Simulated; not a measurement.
# B (R-3m): V_B-H, q = +1

Wanted: the geometry of V_B-H at charge +1 in B (R-3m), and the states that it brings. We take a cell of 96 host atoms with 1 B taken out and 1 H put in.

Main program and level: unnamed code; plane-wave PAW DFT, PBEsol; relaxation and single points of a defect supercell at fixed charge in a uniform background.

### 1. The structure

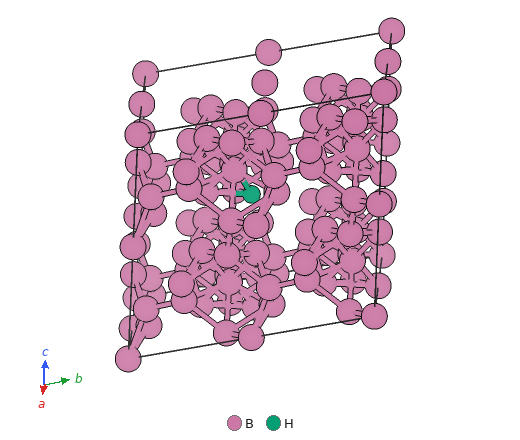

The cell as given, slightly off an axis (boron pink, hydrogen teal). Bonds to atoms that aren't drawn are left out. Some periodic images of atoms are drawn too.

The cell holds 96 atoms: 95 B and 1 H. Its edges and angles: a = 10.057 Å, b = 10.057 Å, c = 10.057 Å, α = 58.0°, β = 58.0°, γ = 58.0°. It derives from B (space group R-3m). Nearest the centre at fractional (0.611, 0.611, 0.315): H96 at 0.28 Å, B58 at 1.77 Å, B35 at 1.77 Å, B74 at 1.79 Å, B29 at 1.79 Å, B52 at 1.79 Å, B80 at 1.99 Å, B79 at 1.99 Å. The cell carries charge +1.

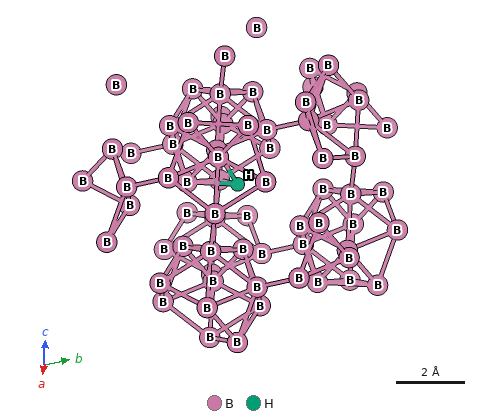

The atoms within 5 Å of the centre. Bonds to atoms that aren't drawn are left out.

The host's dielectric constants go in as inputs: (10.40, 10.40, 7.74) for the electrons alone, (10.58, 10.58, 7.78) with the ions, computed on the host (DFPT, PBEsol).

The cell's shortest repeat is 9.8 Å.

The total moment is held at 1 μB.

### 2. Relaxation, PBEsol

Each atom starts 0.05 Å or so off its site in a random direction. Forces are taken at one point at (¼, ¼, ¼). The cell holds 1 electron fewer than the neutral one, with a uniform background that keeps it neutral on the whole. The electron count is odd, so at least one spin is unpaired; this run locks the moment at 1 μB.

The input, qp1_M1.relax/input.yaml:

```yaml
crystal:
  lattice:
    - [4.87628785, 2.8153261, 8.33286617]
    - [-4.87628785, 2.8153261, 8.33286617]
    - [0.0, -5.63065221, 8.33286617]
  atoms:
    - { symbol: B, position: [0.00530857, 0.32691151, 0.00530857] }
    - { symbol: B, position: [0.00530857, 0.00530857, 0.32691151] }
    - { symbol: B, position: [0.32691151, 0.00530857, 0.00530857] }
[... 2 atom lines left out ...]
    - { symbol: B, position: [0.49469143, 0.49469143, 0.17308849] }
    - { symbol: B, position: [0.11079417, 0.31490406, 0.11079417] }
[... 1 atom line left out ...]
    - { symbol: B, position: [0.31490406, 0.11079417, 0.11079417] }
[... 3 atom lines left out ...]
    - { symbol: B, position: [0.00530857, 0.32691151, 0.50530857] }
[... 1 atom line left out ...]
    - { symbol: B, position: [0.32691151, 0.00530857, 0.50530857] }
[... 2 atom lines left out ...]
    - { symbol: B, position: [0.49469143, 0.49469143, 0.67308849] }
[... 5 atom lines left out ...]
    - { symbol: B, position: [0.38920583, 0.38920583, 0.68509594] }
[... 1 atom line left out ...]
    - { symbol: B, position: [0.00530857, 0.50530857, 0.32691151] }
[... 2 atom lines left out ...]
    - { symbol: B, position: [0.49469143, 0.67308849, 0.49469143] }
    - { symbol: B, position: [0.49469143, 0.99469143, 0.17308849] }
[... 3 atom lines left out ...]
    - { symbol: B, position: [0.18509594, 0.88920583, 0.38920583] }
    - { symbol: B, position: [0.38920583, 0.68509594, 0.38920583] }
    - { symbol: B, position: [0.38920583, 0.88920583, 0.18509594] }
[... 2 atom lines left out ...]
    - { symbol: B, position: [0.32691151, 0.50530857, 0.50530857] }
[... 1 atom line left out ...]
    - { symbol: B, position: [0.49469143, 0.67308849, 0.99469143] }
[... 1 atom line left out ...]
    - { symbol: B, position: [0.11079417, 0.81490406, 0.61079417] }
[... 1 atom line left out ...]
    - { symbol: B, position: [0.31490406, 0.61079417, 0.61079417] }
[... 4 atom lines left out ...]
    - { symbol: B, position: [0.50530857, 0.00530857, 0.32691151] }
[... 1 atom line left out ...]
    - { symbol: B, position: [0.67308849, 0.49469143, 0.49469143] }
[... 1 atom line left out ...]
    - { symbol: B, position: [0.99469143, 0.49469143, 0.17308849] }
[... 3 atom lines left out ...]
    - { symbol: B, position: [0.68509594, 0.38920583, 0.38920583] }
    - { symbol: B, position: [0.88920583, 0.18509594, 0.38920583] }
    - { symbol: B, position: [0.88920583, 0.38920583, 0.18509594] }
    - { symbol: B, position: [0.50530857, 0.32691151, 0.50530857] }
[... 2 atom lines left out ...]
    - { symbol: B, position: [0.67308849, 0.49469143, 0.99469143] }
[... 2 atom lines left out ...]
    - { symbol: B, position: [0.61079417, 0.31490406, 0.61079417] }
[... 1 atom line left out ...]
    - { symbol: B, position: [0.81490406, 0.11079417, 0.61079417] }
[... 3 atom lines left out ...]
    - { symbol: B, position: [0.50530857, 0.82691151, 0.00530857] }
    - { symbol: B, position: [0.50530857, 0.50530857, 0.32691151] }
    - { symbol: B, position: [0.82691151, 0.50530857, 0.00530857] }
[... 3 atom lines left out ...]
    - { symbol: B, position: [0.61079417, 0.81490406, 0.11079417] }
    - { symbol: B, position: [0.81490406, 0.61079417, 0.11079417] }
    - { symbol: B, position: [0.68509594, 0.88920583, 0.38920583] }
    - { symbol: B, position: [0.88920583, 0.68509594, 0.38920583] }
    - { symbol: B, position: [0.88920583, 0.88920583, 0.18509594] }
    - { symbol: B, position: [0.50530857, 0.82691151, 0.50530857] }
    - { symbol: B, position: [0.50530857, 0.50530857, 0.82691151] }
    - { symbol: B, position: [0.82691151, 0.50530857, 0.50530857] }
    - { symbol: B, position: [0.67308849, 0.99469143, 0.99469143] }
    - { symbol: B, position: [0.99469143, 0.67308849, 0.99469143] }
[... 4 atom lines left out ...]
    - { symbol: B, position: [0.68509594, 0.88920583, 0.88920583] }
    - { symbol: B, position: [0.88920583, 0.68509594, 0.88920583] }
[... 1 atom line left out ...]
    - { symbol: H, position: [0.621658, 0.576331, 0.327193] }
  host:
    repeats: [2, 2, 2]
    atoms:
      - { symbol: B, position: [0.01061714, 0.65382302, 0.01061714] }
      - { symbol: B, position: [0.01061714, 0.01061714, 0.65382302] }
      # ... 10 more atoms of the perfect host
total_charge: 1
basis:
  ecutwfc: 420
  xc_grid: 2
hamiltonian:
  xc: pbesol
  pseudopotentials: { kind: paw, paw: { folder: soft_1 }, xc_functional: pbe }
kpoints:
  mp_grid: { grid: [1, 1, 1], shift: [0.25, 0.25, 0.25] }
magnetization:
  spin_polarized: true
  initial_magnetization: 1
  spin_locking: { lock_magnetization: hard }
scf:
  occupations: { method: fixed }
  max_iter: 80
output:
  forces: true
  charged_corrections:
    epsilon: [10.4, 10.4, 7.74]
    static_epsilon: [10.58, 10.58, 7.78]
    defect_position: [0.610794, 0.610794, 0.314904]
relax:
  f_tol: 0.02
  max_steps: 80
  random_displacement: { amplitude: 0.05, seed: 5699 }
checkpoint:
  write: "../qp1_M1.relax.run"
  compress: false
  write_wavefunctions: true
  write_every: 100000
```

Command:

```sh
$ dft run input.yaml --threads 4 --pin off --max-ram 7536MiB --backend cpu --events-out ev --progress --plain --runs-dir out
```

Numbers of over 12 decimals in the logs are rounded to 6 here.

The program printed:

```text
[... repeated set-up lines and file paths are left out, and long positions are rounded to six places ...]
Engine: dft, aarch64-unknown-linux-gnu
Pseudopotentials: kind: paw
Pseudopotential: B, paw, valence charge 3, recommended cutoff 420 eV (normal), soft_1/B.paw
Pseudopotential: H, paw, valence charge 1, recommended cutoff 420 eV (normal), soft_1/H.paw
Functional definition: PBEsol
  exchange = pbesol_x
  correlation = pbesol_c
Crystal: 96 atoms, lattice volume = 686.379 Å³
Basis set: ecut = 420 eV, 13449 PW (Γ), exchange–correlation on 144×144×144 points (8 copies of the dense FFT grid, shifted against one another)
Bands: 239, of which v1, the nominal top of the filled ones, is band 143 counted from 1 (142 counted from 0)
Symmetry: 1 space group operations
k-points: 1
Non-local potential: B, projectors of the file, l = 0: 2, l = 1: 2, l = 2: 1
Non-local potential: H, projectors of the file, l = 0: 2, l = 1: 1
PAW form: soft (Blöchl's): semilocal exchange-correlation on the pseudo side does not see the compensation charge
PAW frozen core: B, regenerated for the run's functional, and the local potential with it (the file was generated under x = pbe(κ = 0.804, μ = 0.219515), c = pbe(β = 0.066725))
PAW one-centre angular grid: B, 110 points (default); XC on 64 Gauss nodes
PAW one-centre angular grid: H, 110 points (default); XC on 64 Gauss nodes
Initial density: superposition of atomic densities (chi_scale 0.1, normalization cell)
Starting moments: Σ|m| = 1 μB on 96 of 96 sites
Initial wavefunctions: pseudopotential atomic-orbital guess
Functional: x = pbesol(κ = 0.804, μ = 0.123457), c = pbesol(β = 0.046)
SCF iter   1: F=—  HF=-14556.165671 eV  |F-HF|=—  |Δ(HF+E_count)|=         —  Δρ=4.76e-2 (↑4.76e-2 ↓4.74e-2)  dr2=9.66e1  dr2_m=2.27e-2  M=1.000 μB ∫|m|=1.002 μB  β_m=0.30  ethr=3.10e-3  ⟨swp⟩=4.0  Hψ=1962  notcnv=0  defer=186
preconditioner: auto → Resta (q_TF=auto, 2.357 Å⁻¹)  ε∞=4.5  [insulator: Δε(μ)=0.246 eV  Ē_g=12.882 eV  n_scr=168 (ndim 8)  ℏωp=23.9 eV  f_vac=0.000  ε∞_Penn≈4.5]
spin=Collinear: Resta preconditioning applied to the charge; magnetization (m = ρ↑ − ρ↓) channel mixes plain (no charge-response kernel on spin).
SCF iter   2: F=—  HF=-14538.130082 eV  |F-HF|=—  |Δ(HF+E_count)|=    1.80e1  Δρ=3.34e-2 (↑3.34e-2 ↓3.31e-2)  dr2=4.55e1  dr2_m=9.28e-3  M=1.000 μB ∫|m|=1.011 μB  β_m=0.63  ethr=3.10e-3  ⟨swp⟩=2.0  Hψ=697  notcnv=0  defer=185
SCF iter   3: F=—  HF=-14521.881046 eV  |F-HF|=—  |Δ(HF+E_count)|=    1.62e1  Δρ=4.84e-3 (↑4.35e-3 ↓4.84e-3)  dr2=1.07e0  dr2_m=7.82e-3  M=1.000 μB ∫|m|=1.090 μB  β_m=0.71  ethr=3.10e-3  ⟨swp⟩=2.5  Hψ=608  notcnv=0  defer=186
SCF iter   4: F=—  HF=-14521.807927 eV  |F-HF|=—  |Δ(HF+E_count)|=   7.31e-2  Δρ=6.38e-3 (↑1.77e-3 ↓6.38e-3)  dr2=1.72e0  dr2_m=4.92e-2  M=1.000 μB ∫|m|=1.071 μB  β_m=0.61  ethr=3.74e-4  ⟨swp⟩=2.0  Hψ=703  notcnv=0  defer=188
SCF iter   5: F=—  HF=-14521.708689 eV  |F-HF|=—  |Δ(HF+E_count)|=   9.92e-2  Δρ=2.79e-3 (↑9.53e-4 ↓2.79e-3)  dr2=2.97e-1  dr2_m=8.85e-3  M=1.000 μB ∫|m|=1.106 μB  β_m=0.61  ethr=3.74e-4  ⟨swp⟩=2.5  Hψ=453  notcnv=0  defer=188
SCF iter   6: F=—  HF=-14521.689548 eV  |F-HF|=—  |Δ(HF+E_count)|=   1.91e-2  Δρ=2.00e-3 (↑4.60e-4 ↓2.00e-3)  dr2=1.31e-1  dr2_m=5.47e-3  M=1.000 μB ∫|m|=1.103 μB  β_m=0.81  ethr=1.04e-4  ⟨swp⟩=1.0  Hψ=398  notcnv=0  defer=185
SCF iter   7: F=—  HF=-14521.684725 eV  |F-HF|=—  |Δ(HF+E_count)|=   4.82e-3  Δρ=2.31e-3 (↑1.23e-4 ↓2.31e-3)  dr2=1.52e-1  dr2_m=8.19e-3  M=1.000 μB ∫|m|=1.080 μB  β_m=0.68  ethr=4.61e-5  ⟨swp⟩=1.5  Hψ=413  notcnv=0  defer=186
SCF iter   8: F=—  HF=-14521.683875 eV  |F-HF|=—  |Δ(HF+E_count)|=   8.50e-4  Δρ=5.52e-4 (↑1.33e-4 ↓5.52e-4)  dr2=7.38e-3  dr2_m=5.74e-4  M=1.000 μB ∫|m|=1.100 μB  β_m=0.67  ethr=4.61e-5  ⟨swp⟩=1.0  Hψ=302  notcnv=0  defer=176
SCF iter   9: F=—  HF=-14521.684108 eV  |F-HF|=—  |Δ(HF+E_count)|=   2.33e-4  Δρ=2.65e-4 (↑6.30e-5 ↓2.65e-4)  dr2=1.57e-3  dr2_m=1.34e-4  M=1.000 μB ∫|m|=1.103 μB  β_m=0.83  ethr=2.59e-6  ⟨swp⟩=1.5  Hψ=303  notcnv=0  defer=176
SCF iter  10: F=—  HF=-14521.684233 eV  |F-HF|=—  |Δ(HF+E_count)|=   1.25e-4  Δρ=2.69e-4 (↑3.53e-5 ↓2.69e-4)  dr2=2.10e-3  dr2_m=1.14e-4  M=1.000 μB ∫|m|=1.105 μB  β_m=0.72  ethr=5.49e-7  ⟨swp⟩=2.0  Hψ=415  notcnv=0  defer=177
SCF iter  11: F=—  HF=-14521.684225 eV  |F-HF|=—  |Δ(HF+E_count)|=   8.19e-6  Δρ=1.97e-4 (↑1.45e-5 ↓1.97e-4)  dr2=1.12e-3  dr2_m=6.06e-5  M=1.000 μB ∫|m|=1.108 μB  β_m=0.82  ethr=5.49e-7  ⟨swp⟩=1.0  Hψ=302  notcnv=0  defer=177
SCF iter  12: F=—  HF=-14521.684207 eV  |F-HF|=—  |Δ(HF+E_count)|=   1.87e-5  Δρ=2.93e-5 (↑5.24e-6 ↓2.93e-5)  dr2=2.50e-5  dr2_m=1.39e-6  M=1.000 μB ∫|m|=1.111 μB  β_m=0.91  ethr=3.94e-7  ⟨swp⟩=1.0  Hψ=302  notcnv=0  defer=177
SCF iter  13: F=—  HF=-14521.684206 eV  |F-HF|=—  |Δ(HF+E_count)|=   7.19e-7  Δρ=7.29e-6 (↑2.28e-6 ↓7.29e-6)  dr2=1.66e-6  dr2_m=9.19e-8  M=1.000 μB ∫|m|=1.111 μB  β_m=0.77  ethr=3.51e-9  ⟨swp⟩=3.0  Hψ=1030  notcnv=0
SCF iter  14: F=-14521.684206 eV  HF=-14521.684206 eV  |F-HF|=4.72e-8  |Δ(HF+E_count)|=   3.39e-8  Δρ=3.20e-6 (↑8.77e-7 ↓3.20e-6)  dr2=1.10e-7  dr2_m=1.91e-8  M=1.000 μB ∫|m|=1.111 μB  ethr=5.83e-10  ⟨swp⟩=2.0  Hψ=764  notcnv=0
SCF 1 converged in 14 iterations: F = -14521.684206 eV  dr2 = 1.10e-7
  greatest PAW one-centre occupation: 0.558 electrons in one spin orbital (limit 2), on the B atom at site 84 (counted from 0), in its partial waves of l = 0
relax step   1: F+E_penalty+E_count = -14521.68420575 eV  Δ(F+E_penalty+E_count) = +0.000e0 eV  max|allowed force component| = 3.121e0 eV/Å  Δτ_max = 0.0000 Å  (14 SCF iters, dr2 threshold 1.00e-5 eV, accepted)
[... the SCF cycles and remarks between the steps are left out from here to the last step ...]
relax step   2: F+E_penalty+E_count = -14524.10010605 eV  Δ(F+E_penalty+E_count) = -2.416e0 eV  max|allowed force component| = 1.724e0 eV/Å  Δτ_max = 0.0928 Å  (8 SCF iters, dr2 threshold 1.00e-4 eV, accepted)
relax step   3: F+E_penalty+E_count = -14525.12397999 eV  Δ(F+E_penalty+E_count) = -1.024e0 eV  max|allowed force component| = 7.509e-1 eV/Å  Δτ_max = 0.1781 Å  (6 SCF iters, dr2 threshold 1.00e-4 eV, accepted)
relax step   4: F+E_penalty+E_count = -14525.19171057 eV  Δ(F+E_penalty+E_count) = -6.773e-2 eV  max|allowed force component| = 6.163e-1 eV/Å  Δτ_max = 0.0484 Å  (4 SCF iters, dr2 threshold 1.00e-4 eV, accepted)
relax step   5: F+E_penalty+E_count = -14525.33555145 eV  Δ(F+E_penalty+E_count) = -1.438e-1 eV  max|allowed force component| = 7.347e-1 eV/Å  Δτ_max = 0.1948 Å  (5 SCF iters, dr2 threshold 7.20e-5 eV, accepted)
relax step   6: F+E_penalty+E_count = -14525.47758193 eV  Δ(F+E_penalty+E_count) = -1.420e-1 eV  max|allowed force component| = 5.597e-1 eV/Å  Δτ_max = 0.1938 Å  (5 SCF iters, dr2 threshold 1.00e-4 eV, accepted)
relax step   7: F+E_penalty+E_count = -14525.60375358 eV  Δ(F+E_penalty+E_count) = -1.262e-1 eV  max|allowed force component| = 3.327e-1 eV/Å  Δτ_max = 0.1953 Å  (5 SCF iters, dr2 threshold 1.00e-4 eV, accepted)
relax step   8: F+E_penalty+E_count = -14525.65881436 eV  Δ(F+E_penalty+E_count) = -5.506e-2 eV  max|allowed force component| = 2.933e-1 eV/Å  Δτ_max = 0.1914 Å  (4 SCF iters, dr2 threshold 3.91e-5 eV, accepted)
relax step   9: F+E_penalty+E_count = -14525.64167416 eV  Δ(F+E_penalty+E_count) = +1.714e-2 eV  max|allowed force component| = 5.121e-1 eV/Å  Δτ_max = 0.2000 Å  (5 SCF iters, dr2 threshold 3.04e-5 eV, rejected (line search))
relax step  10: F+E_penalty+E_count = -14525.68218318 eV  Δ(F+E_penalty+E_count) = -2.337e-2 eV  max|allowed force component| = 4.582e-2 eV/Å  Δτ_max = 0.0884 Å  (7 SCF iters, accepted)
SCF iter   1: F=—  HF=-14525.683196 eV  |F-HF|=—  |Δ(HF+E_count)|=         —  Δρ=2.66e-4 (↑2.58e-4 ↓2.66e-4)  dr2=1.11e-3  dr2_m=3.39e-7  M=1.000 μB ∫|m|=1.114 μB  β_m=0.30  ethr=7.49e-6  ⟨swp⟩=4.5  Hψ=890  notcnv=0  defer=189
SCF iter   2: F=—  HF=-14525.683079 eV  |F-HF|=—  |Δ(HF+E_count)|=   1.17e-4  Δρ=1.89e-4 (↑1.83e-4 ↓1.89e-4)  dr2=5.06e-4  dr2_m=1.76e-7  M=1.000 μB ∫|m|=1.114 μB  β_m=0.63  ethr=3.88e-7  ⟨swp⟩=1.0  Hψ=494  notcnv=0  defer=177
SCF iter   3: F=—  HF=-14525.682995 eV  |F-HF|=—  |Δ(HF+E_count)|=   8.31e-5  Δρ=2.10e-5 (↑2.02e-5 ↓2.10e-5)  dr2=7.42e-6  dr2_m=3.21e-9  M=1.000 μB ∫|m|=1.114 μB  β_m=0.69  ethr=1.78e-7  ⟨swp⟩=2.0  Hψ=573  notcnv=0  defer=175
SCF iter   4: F=—  HF=-14525.683175 eV  |F-HF|=—  |Δ(HF+E_count)|=   1.80e-4  Δρ=4.21e-6 (↑4.15e-6 ↓4.21e-6)  dr2=6.25e-7  dr2_m=1.60e-10  M=1.000 μB ∫|m|=1.114 μB  β_m=0.76  ethr=2.60e-9  ⟨swp⟩=2.0  Hψ=574  notcnv=0  defer=175
SCF iter   5: F=-14525.683175 eV  HF=-14525.683175 eV  |F-HF|=1.18e-8  |Δ(HF+E_count)|=   8.62e-8  Δρ=1.42e-6 (↑1.42e-6 ↓1.42e-6)  dr2=8.27e-8  dr2_m=1.42e-11  M=1.000 μB ∫|m|=1.114 μB  ethr=3.51e-11  ⟨swp⟩=4.0  Hψ=1058  notcnv=0
SCF 11 converged in 5 iterations: F = -14525.683175 eV  dr2 = 8.27e-8
relax step  11: F+E_penalty+E_count = -14525.68317524 eV  Δ(F+E_penalty+E_count) = -9.921e-4 eV  max|allowed force component| = 1.432e-2 eV/Å  Δτ_max = 0.0333 Å  (5 SCF iters, accepted)
NSCF: frozen V_eff on 1 k-points
the band table was solved once a step of the walk had ended and its energy, with any forces and stress, was formed, with the checks that follow a solve (2536 applications of the Hamiltonian). They found nothing against the state; [...]
SCF converged after 5 iterations
Magnetization: 1.0000 μB (143.0000 up, 142.0000 down)
Absolute magnetization: 1.1157 μB (∫|ρ↑−ρ↓|, with the PAW one-centre terms)
Spin contamination: 0.0007 ħ² per cell (⟨S²⟩ above its minimum at these occupations)
Per-site moments (μB) at R_I (Å): [(1.729768870641762e-5, 0.687197), (-0.000217001, 0.683636), (1.7892156645534137e-5, 0.687194), [... 93 left out ...]
Free energy (F): -14525.683175 eV
Harris-Foulkes:  -14525.683175 eV  (|F-HF|=1.18e-8)
Internal energy: -14525.683175 eV  (E = F + TS)
E sigma→0 (E₀):  -14525.683175 eV
Fermi energy:    8.820349 (↑ 8.820349, ↓ 8.595104) eV
--- Per-component energies (eV) ---
  E_band       = 727.332411
  E_kinetic    = 4750.908505
  E_local      = -2523.958624  (includes V_loc(G=0)·N_el)
  E_nonlocal   = 750.686740
  E_hartree    = 839.121509
  E_xc         = -3115.721424
  E_vxc        = -3680.628902  (∫ρ·V_xc dr)
  E_paw        = -7128.696463  (= ΣΔE_a)
  E_vpaw       = -247.916329  (= ΣTr[D̂ρ^β])
  E_aug_tail   = -0.000281  (compensation charges beyond the density's cutoff)
  E_ewald      = -8099.420674
  E_core_change = 1.397536  (= ΣΔE_core)
  E_smearing   = -0.000000  (= −TS)
  E_closure    = 0.000000  (closes the sum)
  E_deformation_potential = 18.850021  (in the stress; not in F)
  Σ components = -14525.683175   (vs F -14525.683175, Δ=0.00e0)
--- Forces (eV/Å), atoms counted from 1 ---
  atom   1  B      0.00019530    -0.00307005    -0.00246827
  atom   2  B     -0.00251978     0.00097705     0.00166504
  [... 26 atoms left out ...]
  atom  29  B      0.00431531     0.00540829    -0.00397411
  [... 5 atoms left out ...]
  atom  35  B     -0.00214599    -0.00855735     0.00213928
  atom  36  B      0.00147655     0.00274676     0.00454817
  [... 15 atoms left out ...]
  atom  52  B     -0.00987117    -0.00645483    -0.01348614
  [... 5 atoms left out ...]
  atom  58  B     -0.00525870     0.00796806     0.00663170
  [... 1 atom left out ...]
  atom  60  B      0.00342841     0.00715004    -0.00170070
  [... 13 atoms left out ...]
  atom  74  B      0.00414436     0.00006102    -0.00613981
  [... 4 atoms left out ...]
  atom  79  B      0.00424418    -0.00681318     0.00036620
  atom  80  B     -0.00633127     0.00531743    -0.00219091
  [... 15 atoms left out ...]
  atom  96  H      0.01431732    -0.01130318     0.00228726
  max |Σ_I F_I| component: 6.65e-5 eV/Å
--- Charged-cell corrections in eV (Makov–Payne, q = +1.000 e, ε = [10.580, 10.580, 7.780]) ---
  F (periodic)     = -14525.683175  (uncorrected; the corrections below are reported, never added to it)
  E_corr1          = +0.245165  (monopole, q²α_M/2ε̄L, of the cell on which ε is isotropic)
  F Makov-Payne    = -14525.438011  (F + E_corr1; no measured alignment; for a localised charge, not one spread in a band: unchecked)
  no potential alignment in this run, which stands beside a crystal: run the host's input off dft write-host-input, and read the two finished runs by dft place-levels (neither reads a slab, a wire or a sheet, whose cell leaves a vacuum)
--- Band table (eV) ---
  k-point 0 ↑: bands = ["-7.1229", "-6.6195", "-6.2858", "-6.2755", [... 231 left out ...] "18.6572", "18.6946", "18.7180", "18.8216"]
  k-point 0 ↓: bands = ["-7.0871", "-6.6091", "-6.2471", "-6.2382", [... 231 left out ...] "18.6816", "18.7205", "18.7424", "18.8413"]
--- Relaxed structure (11 steps of the walk, 10 accepted, 0 SCFs on fresh bases) ---
  F+E_penalty+E_count = -14525.68317524 eV   max|allowed force component| = 1.432e-2 eV/Å
  atoms:
    - { symbol: B, position: [0.001322, 0.329295, 0.006575] }
    - { symbol: B, position: [0.005498, 0.005499, 0.324813] }
    [... 26 atoms left out ...]
    - { symbol: B, position: [0.492156, 0.672085, 0.500961] }
    [... 5 atoms left out ...]
    - { symbol: B, position: [0.386851, 0.686122, 0.385519] }
    - { symbol: B, position: [0.400099, 0.873487, 0.189778] }
    [... 15 atoms left out ...]
    - { symbol: B, position: [0.671969, 0.492604, 0.500547] }
    [... 5 atoms left out ...]
    - { symbol: B, position: [0.686004, 0.386941, 0.385437] }
    [... 1 atom left out ...]
    - { symbol: B, position: [0.873334, 0.400248, 0.189886] }
    [... 13 atoms left out ...]
    - { symbol: B, position: [0.503278, 0.503567, 0.328036] }
    [... 4 atoms left out ...]
    - { symbol: B, position: [0.627178, 0.805651, 0.105642] }
    - { symbol: B, position: [0.805553, 0.627234, 0.105778] }
    [... 15 atoms left out ...]
    - { symbol: H, position: [0.626158, 0.627247, 0.375622] }
```

Elapsed: 2.6 min, on 4 threads of Arm Neoverse V1, shared host; peak memory 2 GiB.

(Part 1 of 2 ends here.)

[Logs are printed without paths, hosts, clocks, repeated set-up lines and the standing remarks that a program may print on its own settings, such as how far it seeks lower states.]

[Hosts, paths, dates, database ids (printed as entryN), source tags and the programs' standing remarks are cut or masked in the printed files.]

[A defect's name tells the site on which it was built; relaxed atoms can leave that site.]

[For some hosts the program warned that the k-mesh of the response run may be too coarse for force constants and the static dielectric constant; such warnings are not shown here.]
